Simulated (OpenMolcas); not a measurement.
Energy and gradient calculation of BH3O3

BH3O3, computed with M06-L/ANO-S-VDZP, RKS (OpenMolcas 26.06).

The geometry comes from this level: PBE0-D4/def2-TZVP.

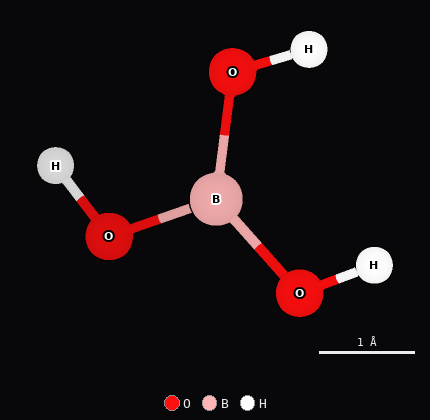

The input geometry (ball-and-stick view, seen at a tilt). Bond lengths as drawn: B–O 1.36 to 1.38 Å and H–O 0.96 Å.

### Summary

| quantity | value |
| --- | --- |
| outcome | converged |
| total energy | −252.497135 hartree |
| basis functions | 71 |
| largest force | 0.600 eV/Å |
| HOMO | −7.97 eV |
| LUMO | −0.30 eV |
| dipole moment | 2.85 debye |
| hardware | 1 thread of Arm Neoverse V1, 24 GiB of memory available, shared host |
| wall time | 19 s |
| peak memory | 0.42 GiB |

### Notes

These settings are looser than, or depart from, a standard set-up, so the numbers are not reference values for this system.

### Input file
```
&GATEWAY
COORD
7
angstrom
O       -1.109700       0.802600       0.321900
B       -0.012200      -0.006800       0.228700
O        0.501200      -0.469300       1.400100
O        0.600700      -0.381300      -0.945400
H       -1.457400       1.118600      -0.511500
H        1.266800      -1.028200       1.254500
H        0.210500      -0.035700      -1.748300
BASIS=ANO-S-VDZP
GROUP=NoSym
&SEWARD
&SCF
KSDFT=M06L
THRESHOLDS=0.0001 0.1 0.1 1
PRORBITALS=0
&ALASKA
```

Command:
```bash
export MOLCAS_MEM=1860
pymolcas job.inp > job.log
```

### Log
```
--- Start Module: gateway ---

                                              &GATEWAY

                       available to each process: 1.9 GB of memory, 1 thread

++    Symmetry information:
      ---------------------

                    Character Table for C1

                             E
                    a        1  x, y, xy, Rz, z, xz, Ry, yz, Rx, I
--

++    Basis set information:
      ----------------------

      Basis set label: O.ANO-S...3S2P1D.

      Electronic valence basis set:
      ------------------
      Associated Effective Charge   8.000000 au
      Associated Actual Charge      8.000000 au
      Nuclear Model: Point charge

      Shell  nPrim  nBasis  Cartesian Spherical Contaminant
         s      10       3        X
         p       6       2        X
         d       3       1                 X

      Basis set label: B.ANO-S...3S2P1D.

      Electronic valence basis set:
      ------------------
      Associated Effective Charge   5.000000 au
      Associated Actual Charge      5.000000 au
      Nuclear Model: Point charge

      Shell  nPrim  nBasis  Cartesian Spherical Contaminant
         s      10       3        X
         p       6       2        X
         d       3       1                 X

      Basis set label: O.ANO-S...3S2P1D.

      Electronic valence basis set:
      ------------------
      Associated Effective Charge   8.000000 au
      Associated Actual Charge      8.000000 au
      Nuclear Model: Point charge

      Shell  nPrim  nBasis  Cartesian Spherical Contaminant
         s      10       3        X
         p       6       2        X
         d       3       1                 X

      Basis set label: H.ANO-S...2S1P.

      Electronic valence basis set:
      ------------------
      Associated Effective Charge   1.000000 au
      Associated Actual Charge      1.000000 au
      Nuclear Model: Point charge

      Shell  nPrim  nBasis  Cartesian Spherical Contaminant
         s       7       2        X
         p       3       1        X
--

++    Molecular structure info:
      -------------------------

                    ************************************************
                    **** Cartesian Coordinates / bohr, angstrom ****
                    ************************************************

     Center  Label                x              y              z                     x              y              z
        1      O1              -2.097029       1.516694       0.608303             -1.109700       0.802600       0.321900
        2      B2              -0.023055      -0.012850       0.432180             -0.012200      -0.006800       0.228700
        3      O3               0.947131      -0.886848       2.645806              0.501200      -0.469300       1.400100
        4      O4               1.135158      -0.720553      -1.786547              0.600700      -0.381300      -0.945400
        5      H5              -2.754087       2.113848      -0.966595             -1.457400       1.118600      -0.511500
        6      H6               2.393905      -1.943016       2.370661              1.266800      -1.028200       1.254500
        7      H7               0.397787      -0.067463      -3.303808              0.210500      -0.035700      -1.748300

                    ***************************************
                    *    InterNuclear Distances / bohr    *
                    ***************************************

               1 O1            2 B2            3 O3            4 O4            5 H5            6 H6
    1 O1       0.000000
    2 B2       2.583001        0.000000
    3 O3       4.381249        2.570072        0.000000
    4 O4       4.603001        2.600971        4.439455        0.000000
    5 H5       1.807933        3.733357        5.979350        4.881841        0.000000
    6 H6       5.936665        3.650335        1.812278        4.512343        7.355083        0.000000
    7 H7       4.902884        3.760013        6.030844        1.808956        4.489431        6.300936

               7 H7
    7 H7       0.000000

                    *******************************************
                    *    InterNuclear Distances / angstrom    *
                    *******************************************

               1 O1            2 B2            3 O3            4 O4            5 H5            6 H6
    1 O1       0.000000
    2 B2       1.366865        0.000000
    3 O3       2.318457        1.360023        0.000000
    4 O4       2.435803        1.376375        2.349258        0.000000
    5 H5       0.956717        1.975607        3.164136        2.583359        0.000000
    6 H6       3.141548        1.931674        0.959016        2.387829        3.892142        0.000000
    7 H7       2.594495        1.989713        3.191385        0.957258        2.375705        3.334312

               7 H7
    7 H7       0.000000

                    **************************************
                    *    Valence Bond Angles / degree    *
                    **************************************
                          Atom centers                 Phi
                      2 B2       1 O1       5 H5       115.34
                      1 O1       2 B2       3 O3       116.47
                      1 O1       2 B2       4 O4       125.23
                      3 O3       2 B2       4 O4       118.30
                      2 B2       3 O3       6 H6       111.64
                      2 B2       4 O4       7 H7       115.83

           ***************************************************************
           *              Valence Dihedral Angles / degree               *
           ***************************************************************
                    Atom centers                       Phi1     Phi2     Theta
           3 O3       2 B2       1 O1       5 H5        116.47   115.34   180.00
           4 O4       2 B2       1 O1       5 H5        125.23   115.34     0.00
           1 O1       2 B2       3 O3       6 H6        116.47   111.64  -179.99
           4 O4       2 B2       3 O3       6 H6        118.30   111.64     0.01
           1 O1       2 B2       4 O4       7 H7        125.23   115.83     0.00
           3 O3       2 B2       4 O4       7 H7        118.30   115.83  -179.99
--

            Nuclear Potential Energy            116.22963445 au

--- Stop Module: gateway /rc=_RC_ALL_IS_WELL_ ---

--- Start Module: seward ---

                                              &SEWARD

                       available to each process: 1.9 GB of memory, 1 thread

               SEWARD will generate:
                  Multipole Moment integrals up to order  2
                  Kinetic Energy integrals
                  Nuclear Attraction integrals (point charge)
                  One-Electron Hamiltonian integrals
                  Velocity integrals
                  Orbital angular momentum around ( -0.0073  -0.0240   0.4243 )
                  Velocity quadrupole around ( -0.0073  -0.0240   0.4243 )
                  Two-Electron Repulsion integrals

                   Integrals are discarded if absolute value <: 1.00E-14
                   Integral cutoff threshold is set to       <: 1.00E-16

            Nuclear Potential Energy            116.22963445 au

      Basis set specifications :
      Symmetry species         a
      Basis functions           71

--- Stop Module: seward /rc=_RC_ALL_IS_WELL_ ---
--- Module seward spent 2 seconds ---

--- Start Module: scf ---

                                                &SCF

                       available to each process: 1.9 GB of memory, 1 thread

 ###############################################################################
 ###     Minimized-density-differences option turned off!                    ###
 ###############################################################################
++    Input section:
      --------------

      Header of the integral files:

      Cartesian coordinates in angstrom:
      -----------------------------------------------------
      No.  Label        X            Y            Z
      -----------------------------------------------------
       1   O1        -1.10970000   0.80260000   0.32190000
       2   B2        -0.01220000  -0.00680000   0.22870000
       3   O3         0.50120000  -0.46930000   1.40010000
       4   O4         0.60070000  -0.38130000  -0.94540000
       5   H5        -1.45740000   1.11860000  -0.51150000
       6   H6         1.26680000  -1.02820000   1.25450000
       7   H7         0.21050000  -0.03570000  -1.74830000
      -----------------------------------------------------
      Nuclear repulsion energy =  116.22963445
--

++    Orbital specifications:
      -----------------------

      Symmetry species               1
                                     a
      Frozen orbitals                0
      Occupied orbitals             16
      Secondary orbitals            55
      Deleted orbitals               0
      Total number of orbitals      71
      Number of basis functions     71
--

      Molecular charge                           0.000

      Numerical integration parameters
      --------------------------------
      Radial quadrature type:                         MHL
      Size of radial grid:                            75
      Lebedev angular grid:                           29
      Angular grid pruned with the crowding factor:  3.00E+00
                                 and fading factor:  6.00E+00
      Screening threshold for integral computation:   1.00E-11
      Radial quadrature accuracy:                     1.00E-25
      Maximum batch size:                             128
      AO values are stored on disk
      The same grid will be used for all iterations.

      DFT functional specifications
      -----------------------------
      Using Libxc version: 6.2.2
      Please cite the following reference:
      S. Lehtola, C. Steigemann, M. J.T. Oliveira, and M. A.L. Marques.,  SoftwareX 7, 1–5 (2018) doi:10.1016/j.softx.2017.11.002

      * Minnesota M06-L exchange functional
      * Minnesota M06-L correlation functional
        - Y. Zhao and D. G. Truhlar.,  Theor. Chem. Acc. 120, 215 (2008) doi:10.1007/s00214-007-0310-x

++    Optimization specifications:
      ----------------------------

      SCF Algorithm: Conventional
      D(i)-D(i-1) density differences are used
      Number of density matrices in core                 5
      Maximum number of NDDO SCF iterations            400
      Maximum number of HF SCF iterations              400
      Threshold for SCF energy change             1.00E-04
      Threshold for density matrix                1.00E-01
      Threshold for Fock matrix                   1.00E-01
      Threshold for linear dependence             1.00E-09
      Threshold at which DIIS is turned on        1.50E-01
      Maximum depth in the DIIS procedure                5
      Maximum depth in the BFGS Hessian update          30
      Threshold at which QNR/C2DIIS is turned on  7.50E-02
      Threshold for Norm(delta) (QNR/C2DIIS)      1.00E+00
      All orbitals punched on: SCFORB
--

      Input vectors read from INPORB
      Orbital file label: *Guess orbitals

++ Convergence information
                                   M06L       iterations: Energy and convergence statistics

Iter     Tot. M06L       One-elec.       Two-elec.     Energy      Max Dij or  Max Fij      DNorm      TNorm      AccCon     Time
         Energy          Energy          Energy        Change      Delta Norm                                                in Sec.
   1  -251.824856574  -605.927334098   237.872843077   0.00E+00    5.33E-01*   1.51E-01*    7.81E+00   1.14E+02   None         1.
   2  -252.183636576  -605.198372568   236.785101546  -3.59E-01*   4.24E-01*   1.63E-01*    4.35E+00   1.14E+02   EDIIS        0.
   3  -252.257005455  -612.504218649   244.017578747  -7.34E-02*   8.31E-02    6.10E-02     1.92E+00   1.15E+02   EDIIS        1.
   4  -252.481900955  -605.845454573   237.133919172  -2.25E-01*   6.33E-02    2.55E-02     5.87E-01   1.14E+02   c2DIIS       1.
   5  -252.491713605  -608.674796316   239.953448264  -9.81E-03*   8.77E-02    1.43E-02     4.90E-01   1.15E+02   QNRc2DIIS    0.
   6  -252.488704469  -606.769063178   238.050724262   3.01E-03*   5.12E-02    2.21E-02     4.89E-01   1.14E+02   QNRc2DIIS    1.
   7  -252.496690936  -607.756718040   239.030392657  -7.99E-03*   1.13E-02    3.86E-03     2.54E-01   1.14E+02   QNRc2DIIS    0.
   8  -252.497130378  -607.817250931   239.090486106  -4.39E-04*   1.32E-03    4.78E-04     5.76E-02   1.14E+02   QNRc2DIIS    1.
   9  -252.497134654  -607.796695120   239.069926019  -4.28E-06    5.01E-04    1.90E-04     7.33E-03   1.14E+02   QNRc2DIIS    1.

       Convergence after   9 Iterations
--

 *****************************************************************************************************************************
 *                                             SCF/KS-DFT Program, Final results                                             *
 *                                                       Final Results                                                       *
 *****************************************************************************************************************************

::    Total KS-DFT energy                            -252.4971346541
      One-electron energy                            -607.7966951202
      Two-electron energy                             239.0699260193
      Nuclear repulsion energy                        116.2296344468
      Kinetic energy (interpolated)                   251.8226130058
      Virial theorem                                    1.0026785587
      Total spin, S(S+1)                                0.0000000000
      Total spin, S                                     0.0000000000
      Max non-diagonal density matrix element           0.0002794969
      Max non-diagonal Fock matrix element              0.0000779865

      No orbitals printed

++    Molecular charges:
      ------------------

      Mulliken charges per centre
      ---------------------------

                O1      B2      O3      O4      H5      H6      H7
      Total    8.1760  5.0112  8.1640  8.1971  0.8215  0.7847  0.8456

      N-E     -0.1760 -0.0112 -0.1640 -0.1971  0.1785  0.2153  0.1544

      Total electronic charge=   32.000000

      Total            charge=   -0.000000
--

++    Static properties:
      ------------------

      LoProp Charges per center

                   O1       B2       O3       O4       H5       H6       H7
      Nuclear      8.0000   5.0000   8.0000   8.0000   1.0000   1.0000   1.0000
      Electronic  -8.5736  -4.3039  -8.5708  -8.5951  -0.6557  -0.6469  -0.6540

      Total       -0.5736   0.6961  -0.5708  -0.5951   0.3443   0.3531   0.3460
--

++    Natural Bond Order analysis
      ---------------------------
      Based on LoProp computed density
      -------------------------------------------------------------------------------------
      Atom A       Atom B       Bond Order
      -------------------------------------------------------------------------------------
      NBO located      0.998 non-bonded electrons on atom O1
      NBO located      0.986 non-bonded electrons on atom B2
      NBO located      0.998 non-bonded electrons on atom O3
      NBO located      0.999 non-bonded electrons on atom O4
      NBO located      0.996 non-bonded electrons on atom O4
      The remaining   13.166 electrons are to be considered as diffuse
--

++    Molecular properties:
      ---------------------

      Charge (e):
                      =   -0.0000
      Dipole Moment (debye):
      Origin of the operator (angstrom)=   -0.0039   -0.0127    0.2246
                   X=  8.5993E-03               Y=  1.9006E-01               Z= -2.8403E+00           Total=  2.8467E+00
      Quadrupole Moment (debye*angstrom):
      Origin of the operator (angstrom)=   -0.0039   -0.0127    0.2246
                  XX= -2.1886E+01              XY= -2.0422E+00              XZ=  4.5354E+00              YY= -2.2447E+01
                  YZ= -3.5823E+00              ZZ= -2.1161E+01
      In traceless form (debye*angstrom)
                  XX= -8.1717E-02              XY= -3.0634E+00              XZ=  6.8032E+00              YY= -9.2406E-01
                  YZ= -5.3734E+00              ZZ=  1.0058E+00
--

--- Stop Module: scf /rc=_RC_ALL_IS_WELL_ ---
--- Module scf spent 5 seconds ---

--- Start Module: alaska ---

                                              &ALASKA

                       available to each process: 1.9 GB of memory, 1 thread

                     Threshold for contributions to the gradient: 1.000E-07

                    ********************************************
                    * Symmetry Adapted Cartesian Displacements *
                    ********************************************

           Irreducible representation : a
           Basis function(s) of irrep: x, y, xy, Rz, z, xz, Ry, yz, Rx, I

 Basis Label        Type   Center Phase
   1   O1           x         1     1
   2   O1           y         1     1
   3   O1           z         1     1
   4   B2           x         2     1
   5   B2           y         2     1
   6   B2           z         2     1
   7   O3           x         3     1
   8   O3           y         3     1
   9   O3           z         3     1
  10   O4           x         4     1
  11   O4           y         4     1
  12   O4           z         4     1
  13   H5           x         5     1
  14   H5           y         5     1
  15   H5           z         5     1
  16   H6           x         6     1
  17   H6           y         6     1
  18   H6           z         6     1
  19   H7           x         7     1
  20   H7           y         7     1
  21   H7           z         7     1

                     No automatic utilization of translational and rotational invariance of the energy is employed.

 DFT contribution computed for a moving grid.

 Conventional ERI gradients!

 **************************************************
 *              Molecular gradients               *
 **************************************************

  Irreducible representation: a
 ------------------------------------------------------------------------------------------
                              X                       Y                       Z
 ------------------------------------------------------------------------------------------
  O1                8.35750489141063E-03   -5.87405685697195E-03   -4.87886161294071E-03
  B2                8.82906126950939E-04   -1.07066295046432E-03    5.92080522667582E-03
  O3               -2.15012389079994E-03    2.37309688632292E-03   -1.12191626894749E-02
  O4               -6.83120598751508E-03    4.68051671624892E-03    5.75636902335219E-03
  H5                3.56743375439450E-04   -4.04775127113677E-04    2.03592285571430E-03
  H6               -2.16503688204206E-03    1.60849763101112E-03    4.25509417109199E-05
  H7                1.54921236657612E-03   -1.31261629903068E-03    2.34237625502853E-03
 ------------------------------------------------------------------------------------------

--- Stop Module: alaska /rc=_RC_ALL_IS_WELL_ ---
--- Module alaska spent 10 seconds ---

.##################.
.# Happy landing! #.
.##################.

    Timing: Wall=18.61 User=17.72 System=0.82
```

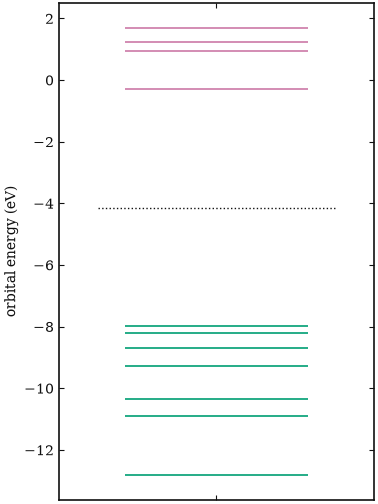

Orbital energies near the frontier; the dotted line parts filled from empty levels, and levels within 0.02 eV of each other stand side by side. Highest filled −7.97 eV, lowest empty −0.30 eV, 7.67 eV apart.
